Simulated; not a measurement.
## Formation energy and levels of the vacancy V_S in MgS (F-43m)

Aim: at which Fermi levels does V_S in MgS (F-43m) change its charge? The model is a cell of 32 host atoms with 1 S taken out.

Program: an electronic-structure code. Level of theory: place-levels on HSE06 runs: charge-transition levels and formation energies with image-charge correction and potential alignment at the atomic sites. Results are calculated unless marked as measured.

In doubt: a hybrid run on one k-point (in some of the runs), which bears on gaps, levels and energies.

## (1) Set-up

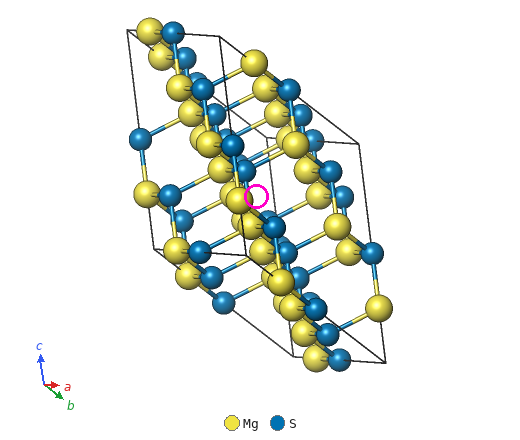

The starting structure, seen slightly off an axis (magnesium yellow, sulfur blue). A ring marks the centre wherever it is empty. Some periodic images of atoms are drawn too.

The cell holds 31 atoms: 16 Mg and 15 S. Cell: a = 9.687 Å, b = 9.687 Å, c = 9.687 Å, α = 109.5°, β = 109.5°, γ = 109.5°. It derives from MgS (space group F-43m). Nearest the centre at fractional (0.500, 0.500, 0.250): Mg7 at 2.42 Å, Mg16 at 2.42 Å, Mg11 at 2.42 Å, Mg10 at 2.42 Å, S29 at 3.95 Å, S28 at 3.95 Å, S30 at 3.95 Å, S31 at 3.95 Å.

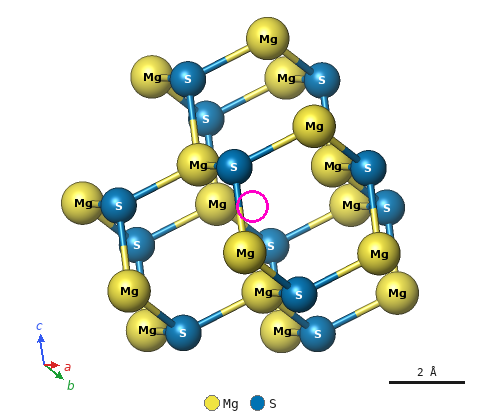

The atoms within 5 Å of the centre. A ring marks the centre wherever it is empty.

The host's dielectric constants go in as inputs: 4.14 for the electrons alone, 6.69 with the ions, from a response run on this crystal (DFPT, PBEsol) at that run's own cell.

The cell's shortest repeat is 9.7 Å.

## (2) The runs of each charge state

A transition level is the Fermi level at which two charge states cost the same, so each charge needs its own total energy.

The cell holds 1 electron fewer than the neutral one, with a uniform background that keeps it neutral on the whole. The electron count is odd, so at least one spin is unpaired; this run locks the moment at 1 μB.

One state's input; the others differ in charge, spin, start and seed, and in occupations where the table says so.

Input file qp1_M1.ideal/input.yaml:

```yaml
crystal:
  lattice:
    - [-5.59293893, 5.59293893, -5.59293893]
    - [5.59293893, 5.59293893, 5.59293893]
    - [5.59293893, -5.59293893, -5.59293893]
  atoms:
    - { symbol: Mg, position: [0.0, 0.0, 0.0] }
    - { symbol: Mg, position: [0.0, 0.25, 0.75] }
    - { symbol: Mg, position: [0.0, 0.5, 0.5] }
    - { symbol: Mg, position: [0.0, 0.75, 0.25] }
    - { symbol: Mg, position: [0.25, 0.0, 0.75] }
    - { symbol: Mg, position: [0.25, 0.25, 0.5] }
    - { symbol: Mg, position: [0.25, 0.5, 0.25] }
    - { symbol: Mg, position: [0.25, 0.75, 0.0] }
    - { symbol: Mg, position: [0.5, 0.0, 0.5] }
    - { symbol: Mg, position: [0.5, 0.25, 0.25] }
    - { symbol: Mg, position: [0.5, 0.5, 0.0] }
    - { symbol: Mg, position: [0.5, 0.75, 0.75] }
    - { symbol: Mg, position: [0.75, 0.0, 0.25] }
    - { symbol: Mg, position: [0.75, 0.25, 0.0] }
    - { symbol: Mg, position: [0.75, 0.5, 0.75] }
    - { symbol: Mg, position: [0.75, 0.75, 0.5] }
    - { symbol: S, position: [0.0, 0.0, 0.25] }
    - { symbol: S, position: [0.0, 0.25, 0.0] }
    - { symbol: S, position: [0.0, 0.5, 0.75] }
    - { symbol: S, position: [0.0, 0.75, 0.5] }
    - { symbol: S, position: [0.25, 0.0, 0.0] }
    - { symbol: S, position: [0.25, 0.25, 0.75] }
    - { symbol: S, position: [0.25, 0.5, 0.5] }
    - { symbol: S, position: [0.25, 0.75, 0.25] }
    - { symbol: S, position: [0.5, 0.0, 0.75] }
    - { symbol: S, position: [0.5, 0.25, 0.5] }
    - { symbol: S, position: [0.5, 0.5, 0.25] }
    - { symbol: S, position: [0.5, 0.75, 0.0] }
    - { symbol: S, position: [0.75, 0.0, 0.5] }
    - { symbol: S, position: [0.75, 0.25, 0.25] }
    - { symbol: S, position: [0.75, 0.5, 0.0] }
    - { symbol: S, position: [0.75, 0.75, 0.75] }
  supercell: [1, 1, 1]
  defects: [{ vacancy: 26 }]
total_charge: 1
basis:
  ecutwfc: 420
  xc_grid: 2
hamiltonian:
  xc: lda
kpoints:
  mp_grid: { grid: [1, 1, 1] }
magnetization:
  spin_polarized: true
  initial_magnetization: 1
  spin_locking: { lock_magnetization: hard }
scf:
  occupations: { method: fermi_dirac, width: 0.01 }
  max_iter: 100
output:
  forces: true
  charged_corrections:
    epsilon: 4.14
    static_epsilon: 6.69
    defect_position: [0.5, 0.5, 0.25]
  eigenvalues: true
checkpoint:
  write: "../qp1_M1.ideal.run"
  compress: false
  write_wavefunctions: false
  write_every: 100000
```

Command:

```sh
> dft run input.yaml --threads 4 --pin off --max-ram 9420MiB --backend cpu --events-out ev --progress --plain --runs-dir out
```

Exact exchange opens the gap and lessens the self-interaction that spreads bound carriers; this run is a single point, since a relaxation would cost many times more.

The run of this state that the levels use, under HSE06:

Input file qp1_M1.hyb/input.yaml:

```yaml
crystal:
  checkpoint: "../qp1_M1.relax.run"
  host: checkpoint
total_charge: 1
basis:
  ecutwfc: 420
  xc_grid: 2
hamiltonian:
  xc: hse06
kpoints:
  mp_grid: { grid: [1, 1, 1] }
magnetization:
  spin_polarized: true
  initial_magnetization: 1
  spin_locking: { lock_magnetization: hard }
scf:
  occupations: { method: fixed }
  max_iter: 100
output:
  forces: true
  charged_corrections:
    epsilon: 4.14
    static_epsilon: 6.69
    defect_position: [0.5, 0.5, 0.25]
  eigenvalues: true
  eigenstates: { localisation: true }
  populations: true
  efg: {}
  write_density: true
  write_potential: true
  volumetric_format: npy
checkpoint:
  write: "../qp1_M1.hyb.run"
  compress: false
  write_wavefunctions: false
  write_every: 100000
```

First single points under LDA at the zone centre alone; times on 4 threads of Arm Neoverse V2, shared host:

| charge | moment (μB) | occupations | outcome | time |
| --- | --- | --- | --- | --- |
| 0 | 0 | fermi-dirac | converged | 2.1 s |
| +1 | 1 | fermi-dirac | converged | 4.6 s |
| +2 | 0 | fermi-dirac | converged | 2.4 s |

Relaxations under LDA at the zone centre alone; times on 4 threads of Arm Neoverse V2, shared host:

| charge | moment (μB) | occupations | outcome | steps | largest displacement against the far atoms (Å) | time |
| --- | --- | --- | --- | --- | --- | --- |
| 0 | 0 | fixed | converged | 4 | 0.18 | 6.1 s |
| +1 | 1 | fixed | converged | 4 | 0.17 | 11 s |
| +2 | 0 | fixed | converged | 5 | 0.55 | 8 s |

Single points under HSE06 at the zone centre alone; times on 4 threads of Arm Neoverse V2, shared host:

| charge | moment (μB) | occupations | outcome | time |
| --- | --- | --- | --- | --- |
| 0 | 0 | fixed | converged | 25 s |
| +1 | 1 | fixed | converged | 67 s |
| +2 | 0 | fixed | converged | 25 s |

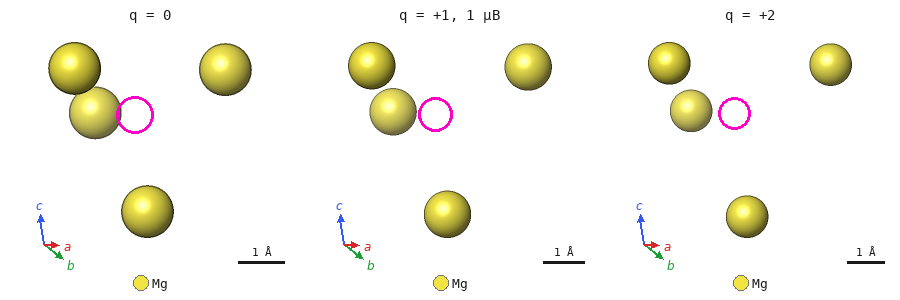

The structures near the centre after relaxation with LDA, by charge. A ring marks the centre wherever it is empty. Bonds to atoms that aren't drawn are left out.

Distances (Å) from the ideal centre to the nearest atoms after relaxation with LDA:

| charge | moment (μB) | 1. | 2. | 3. | 4. | 5. | 6. |
| --- | --- | --- | --- | --- | --- | --- | --- |
| 0 | 0 | Mg 2.23 | Mg 2.24 | Mg 2.24 | Mg 2.25 | S 3.89 | S 3.89 |
| +1 | 1 | Mg 2.59 | Mg 2.59 | Mg 2.59 | Mg 2.60 | S 3.94 | S 3.94 |
| +2 | 0 | Mg 2.97 | Mg 2.97 | Mg 2.97 | Mg 2.98 | S 3.97 | S 3.98 |

## (3) place-levels, LDA, the zone centre alone

Input file levels.ideal.yaml:

```yaml
host:
  run: host.ideal.run
  levels_from: { run: edges.ideal.run }
states: [q0.ideal.run, qp1_M1.ideal.run, qp2.ideal.run]
chemical_potentials:
  S:
    energy: -869.479588
    dataset: "<sha256 of the dataset>"
```

Command:

```sh
> dft place-levels levels.ideal.yaml -- --threads 4 --pin off --max-ram 9420MiB
```

Numbers of over 12 decimals in the logs are rounded to 6 here.

The program printed:

```text
(+2/+1) 0.000 eV above the valence edge (-0.922 eV without the band-filling correction), 3.368 eV under the conduction edge; its two readings part by 0.042 eV
(+1/0) 0.996 eV above the valence edge, 2.371 eV under the conduction edge; its two readings part by 0.002 eV
formation energy of charge +2: +2.850 eV with the Fermi level at the valence edge
formation energy of charge +1: +2.850 eV with the Fermi level at the valence edge
formation energy of charge 0: +3.847 eV with the Fermi level at the valence edge
  edges by lda of host.levels_from (edges.ideal.run), its mesh sampled to repeats of 35.59 Å (the valence edge -0.038 eV and the conduction edge -0.017 eV from those of the host's own run), gap 3.368 eV; the host is sampled to repeats of 9.69 Å
[... the lines on each state left out ...]
```

Wall time 0.08 s (4 threads of Arm Neoverse V2, shared host).

Under LDA the gap is 3.37 eV, (+2/+1) 0.00 (with band filling), (+1/0) 1.00 eV.

## (4) Placing the levels, LDA, the zone centre alone

levels.relax.yaml is levels.ideal.yaml with these lines changed:

```diff
-  run: host.ideal.run
-  levels_from: { run: edges.ideal.run }
-states: [q0.ideal.run, qp1_M1.ideal.run, qp2.ideal.run]
+  run: host.relax.run
+  levels_from: { run: edges.relax.run }
+states: [q0.relax.run, qp1_M1.relax.run, qp2.relax.run]
```

Command:

```sh
> dft place-levels levels.relax.yaml -- --threads 4 --pin off --max-ram 9420MiB
```

The program printed:

```text
(+2/+1) 1.340 eV above the valence edge, 2.027 eV under the conduction edge; not on the lower envelope
[...]
formation energy of charge +2: +1.080 eV with the Fermi level at the valence edge
formation energy of charge +1: +2.420 eV with the Fermi level at the valence edge
formation energy of charge 0: +3.667 eV with the Fermi level at the valence edge
  edges by lda of host.levels_from (edges.relax.run), its mesh sampled to repeats of 35.59 Å (the valence edge -0.038 eV and the conduction edge -0.017 eV from those of the host's own run), gap 3.368 eV; the host is sampled to repeats of 9.69 Å
[... the lines on each state left out ...]
```

It took 0.09 s on 4 threads of Arm Neoverse V2, shared host.

Under LDA the gap is 3.37 eV, (+2/+1) 1.34, (+1/0) 1.25 eV; the steps are inverted, so the lowest state changes at (+2/0) 1.29 eV.

## (5) Another choice

The levels are placed again with one choice changed, to see how much they rest on it.

levels.relax.try.yaml is levels.relax.yaml with these lines changed:

```diff
+epsilon: 500.0
+static_epsilon: 500.0
```

Command:

```sh
> dft place-levels levels.relax.try.yaml -- --threads 4 --pin off --max-ram 9420MiB
```

The program printed:

```text
[...]
formation energy of charge +2: +0.210 eV with the Fermi level at the valence edge
formation energy of charge +1: +2.203 eV with the Fermi level at the valence edge
formation energy of charge 0: +3.667 eV with the Fermi level at the valence edge
[...]
[... the lines on each state left out ...]
```

Run time: 0.09 s. Hardware: 4 threads of Arm Neoverse V2, shared host.

The change: a very large dielectric constant, which removes the point-charge term and changes the alignment.

Levels in eV above the valence top; the changed ones are not the defect's:

|  | gap (eV) | (+2/+1) | (+1/0) |
| --- | --- | --- | --- |
| changed | 3.37 | 1.99 | 1.46 |
| as set up | 3.37 | 1.34 | 1.25 |

The largest shift is 0.65 eV.

## (6) place-levels, LDA, one point at (¼, ¼, ¼)

The energy is taken again at one point at (¼, ¼, ¼), on the same structure.

qp1_M1.quarter/input.yaml, as its differences from qp1_M1.hyb/input.yaml of step 2:

```diff
@@ -8,5 +8,5 @@
 hamiltonian:
-  xc: hse06
+  xc: lda
 kpoints:
-  mp_grid: { grid: [1, 1, 1] }
+  mp_grid: { grid: [1, 1, 1], shift: [0.25, 0.25, 0.25] }
 magnetization:
@@ -32,3 +32,3 @@
 checkpoint:
-  write: "../qp1_M1.hyb.run"
+  write: "../qp1_M1.quarter.run"
   compress: false
```

The job ended after 15 s (4 threads; peak memory 1.4 GiB; 59 s of CPU time).

Input file levels.quarter.yaml:

```yaml
host:
  run: host.quarter.run
  levels_from: { run: edges.quarter.run }
states: [q0.quarter.run, qp1_M1.quarter.run, qp2.quarter.run]
geometry_from:
  q0.quarter.run: q0.relax.run
  qp1_M1.quarter.run: qp1_M1.relax.run
  qp2.quarter.run: qp2.relax.run
chemical_potentials:
  S:
    energy: -869.479588
    dataset: "<sha256 of the dataset>"
```

Command:

```sh
> dft place-levels levels.quarter.yaml -- --threads 4 --pin off --max-ram 9420MiB
```

The program printed:

```text
[...]
formation energy of charge +2: +1.095 eV with the Fermi level at the valence edge
formation energy of charge +1: +2.682 eV with the Fermi level at the valence edge
formation energy of charge 0: +4.200 eV with the Fermi level at the valence edge
  edges by lda of host.levels_from (edges.quarter.run), its mesh sampled to repeats of 35.59 Å (the valence edge +0.169 eV and the conduction edge -1.538 eV from those of the host's own run), gap 3.368 eV; the host is sampled to repeats of 15.82 Å
[... the lines on each state left out ...]
```

The job ended after 0.13 s (4 threads).

Under LDA the gap is 3.37 eV, (+2/+1) 1.59, (+1/0) 1.52 eV; the steps are inverted, so the lowest state changes at (+2/0) 1.55 eV.

## (7) What a wrong or other choice does

In this try the input is made faulty on purpose, to show what that does.

A choice is tested by changing it alone.

levels.quarter.try.yaml is levels.quarter.yaml with these lines changed:

```diff
+defect_position:
+  qp1_M1.quarter.run: [0.8, 0.8, 0.55]
+  qp2.quarter.run: [0.8, 0.8, 0.55]
```

Command:

```sh
> dft place-levels levels.quarter.try.yaml -- --threads 4 --pin off --max-ram 9420MiB
```

The program printed:

```text
[...]
formation energy of charge +2: +1.208 eV with the Fermi level at the valence edge
formation energy of charge +1: +2.723 eV with the Fermi level at the valence edge
formation energy of charge 0: +4.200 eV with the Fermi level at the valence edge
[...]
[... the lines on each state left out ...]
```

Elapsed: 0.13 s, on 4 threads of Arm Neoverse V2, shared host.

The change: the charge placed away from the defect.

Levels in eV above the valence top; the changed ones are not the defect's:

|  | gap (eV) | (+2/+1) | (+1/0) |
| --- | --- | --- | --- |
| changed | 3.37 | 1.51 | 1.48 |
| as set up | 3.37 | 1.59 | 1.52 |

The largest shift is 0.07 eV.

## (8) Placing the levels, LDA, a 2×2×2 shifted mesh

The energy is taken again at a 2×2×2 shifted mesh, on the same structure.

Input file qp1_M1.mesh/input.yaml:

```yaml
crystal:
  checkpoint: "../qp1_M1.relax.run"
  host: checkpoint
total_charge: 1
basis:
  ecutwfc: 420
  xc_grid: 2
hamiltonian:
  xc: lda
kpoints:
  mp_grid: { grid: [2, 2, 2], shift: [0.5, 0.5, 0.5] }
magnetization:
  spin_polarized: true
  initial_magnetization: 1
  spin_locking: { lock_magnetization: hard }
scf:
  occupations: { method: fixed }
  max_iter: 100
output:
  forces: true
  charged_corrections:
    epsilon: 4.14
    static_epsilon: 6.69
    defect_position: [0.5, 0.5, 0.25]
  eigenvalues: true
checkpoint:
  write: "../qp1_M1.mesh.run"
  compress: false
  write_wavefunctions: false
  write_every: 100000
```

It took 39 s on 4 threads; peak memory 2.3 GiB; 2.4 min of CPU time.

Input file levels.mesh.yaml:

```yaml
host:
  run: host.mesh.run
  levels_from: { run: edges.mesh.run }
states: [q0.mesh.run, qp1_M1.mesh.run, qp2.mesh.run]
geometry_from:
  q0.mesh.run: q0.relax.run
  qp1_M1.mesh.run: qp1_M1.relax.run
  qp2.mesh.run: qp2.relax.run
chemical_potentials:
  S:
    energy: -869.479588
    dataset: "<sha256 of the dataset>"
```

Command:

```sh
> dft place-levels levels.mesh.yaml -- --threads 4 --pin off --max-ram 9420MiB
```

The program printed:

```text
[...]
formation energy of charge +2: +1.169 eV with the Fermi level at the valence edge
formation energy of charge +1: +2.787 eV with the Fermi level at the valence edge
formation energy of charge 0: +4.307 eV with the Fermi level at the valence edge
  edges by lda of host.levels_from (edges.mesh.run), its mesh sampled to repeats of 35.59 Å (the valence edge +0.184 eV and the conduction edge -0.739 eV from those of the host's own run), gap 3.368 eV; the host is sampled to repeats of 22.37 Å
[... the lines on each state left out ...]
```

The job ended after 0.13 s (4 threads).

Under LDA the gap is 3.37 eV, (+2/+1) 1.62, (+1/0) 1.52 eV; the steps are inverted, so the lowest state changes at (+2/0) 1.57 eV.

## (9) place-levels, LDA, a 2×2×2 Γ-centred mesh

The energy is taken again at a 2×2×2 Γ-centred mesh, on the same structure.

qp1_M1.mesh0/input.yaml, as its differences from qp1_M1.mesh/input.yaml of step 8:

```diff
@@ -10,3 +10,3 @@
 kpoints:
-  mp_grid: { grid: [2, 2, 2], shift: [0.5, 0.5, 0.5] }
+  mp_grid: { grid: [2, 2, 2] }
 magnetization:
@@ -26,3 +26,3 @@
 checkpoint:
-  write: "../qp1_M1.mesh.run"
+  write: "../qp1_M1.mesh0.run"
   compress: false
```

Wall time 34 s (4 threads); peak memory 2.9 GiB; 2.2 min of CPU time.

Input file levels.mesh0.yaml:

```yaml
host:
  run: host.mesh0.run
  levels_from: { run: edges.mesh0.run }
states: [q0.mesh0.run, qp1_M1.mesh0.run, qp2.mesh0.run]
geometry_from:
  q0.mesh0.run: q0.relax.run
  qp1_M1.mesh0.run: qp1_M1.relax.run
  qp2.mesh0.run: qp2.relax.run
chemical_potentials:
  S:
    energy: -869.479588
    dataset: "<sha256 of the dataset>"
```

Command:

```sh
> dft place-levels levels.mesh0.yaml -- --threads 4 --pin off --max-ram 9420MiB
```

The program printed:

```text
[...]
formation energy of charge +2: +1.171 eV with the Fermi level at the valence edge
formation energy of charge +1: +2.781 eV with the Fermi level at the valence edge
formation energy of charge 0: +4.293 eV with the Fermi level at the valence edge
[...]
[... the lines on each state left out ...]
```

Wall time 0.14 s (4 threads).

Under LDA the gap is 3.37 eV, (+2/+1) 1.61, (+1/0) 1.51 eV; the steps are inverted, so the lowest state changes at (+2/0) 1.56 eV; the stage before (LDA, at other k-points) gave a gap of 3.37 eV and levels within 0.01 eV of these.

## (10) Another choice

A choice is tested by changing it alone.

levels.mesh0.try.yaml is levels.mesh0.yaml with these lines changed:

```diff
+epsilon: 500.0
+static_epsilon: 500.0
```

Command:

```sh
> dft place-levels levels.mesh0.try.yaml -- --threads 4 --pin off --max-ram 9420MiB
```

The program printed:

```text
[...]
formation energy of charge +2: +0.301 eV with the Fermi level at the valence edge
formation energy of charge +1: +2.563 eV with the Fermi level at the valence edge
formation energy of charge 0: +4.293 eV with the Fermi level at the valence edge
[...]
[... the lines on each state left out ...]
```

The job ended after 0.13 s (4 threads of Arm Neoverse V2, shared host).

The change: a very large dielectric constant, which removes the point-charge term and changes the alignment.

Levels in eV above the valence top; the changed ones are not the defect's:

|  | gap (eV) | (+2/+1) | (+1/0) |
| --- | --- | --- | --- |
| changed | 3.37 | 2.26 | 1.73 |
| as set up | 3.37 | 1.61 | 1.51 |

The largest shift is 0.65 eV.

## (11) Levels against the band edges, LDA, a 3×3×3 Γ-centred mesh

The energy is taken again at a 3×3×3 Γ-centred mesh, on the same structure.

qp1_M1.mesh3/input.yaml, as its differences from qp1_M1.mesh0/input.yaml of step 9:

```diff
@@ -10,3 +10,3 @@
 kpoints:
-  mp_grid: { grid: [2, 2, 2] }
+  mp_grid: { grid: [3, 3, 3] }
 magnetization:
@@ -26,3 +26,3 @@
 checkpoint:
-  write: "../qp1_M1.mesh0.run"
+  write: "../qp1_M1.mesh3.run"
   compress: false
```

Elapsed: 2.1 min, on 4 threads; peak memory 3.5 GiB.

Input file levels.mesh3.yaml:

```yaml
host:
  run: host.mesh3.run
  levels_from: { run: edges.mesh3.run }
states: [q0.mesh3.run, qp1_M1.mesh3.run, qp2.mesh3.run]
geometry_from:
  q0.mesh3.run: q0.relax.run
  qp1_M1.mesh3.run: qp1_M1.relax.run
  qp2.mesh3.run: qp2.relax.run
chemical_potentials:
  S:
    energy: -869.479588
    dataset: "<sha256 of the dataset>"
```

Command:

```sh
> dft place-levels levels.mesh3.yaml -- --threads 4 --pin off --max-ram 9420MiB
```

The program printed:

```text
[...]
formation energy of charge +2: +1.170 eV with the Fermi level at the valence edge
formation energy of charge +1: +2.784 eV with the Fermi level at the valence edge
formation energy of charge 0: +4.300 eV with the Fermi level at the valence edge
[...]
[... the lines on each state left out ...]
```

The job ended after 0.14 s (4 threads).

Under LDA the gap is 3.37 eV, (+2/+1) 1.61, (+1/0) 1.52 eV; the steps are inverted, so the lowest state changes at (+2/0) 1.56 eV.

(Continued in part 2 of 2.)

[Logs are printed without paths, hosts, clocks, repeated set-up lines and the standing remarks that a program may print on its own settings, such as how far it seeks lower states.]

[Hosts, paths, dates, database ids (printed as entryN), source tags and the programs' standing remarks are cut or masked in the printed files.]

[Where a table of states has a column of steps, it counts the stored structures, which are thinned; the runs took as many ionic steps or more.]

[A defect's name tells the site on which it was built; relaxed atoms can leave that site.]

[For some hosts the program warned that the k-mesh of the response run may be too coarse for force constants and the static dielectric constant; such warnings are not shown here.]
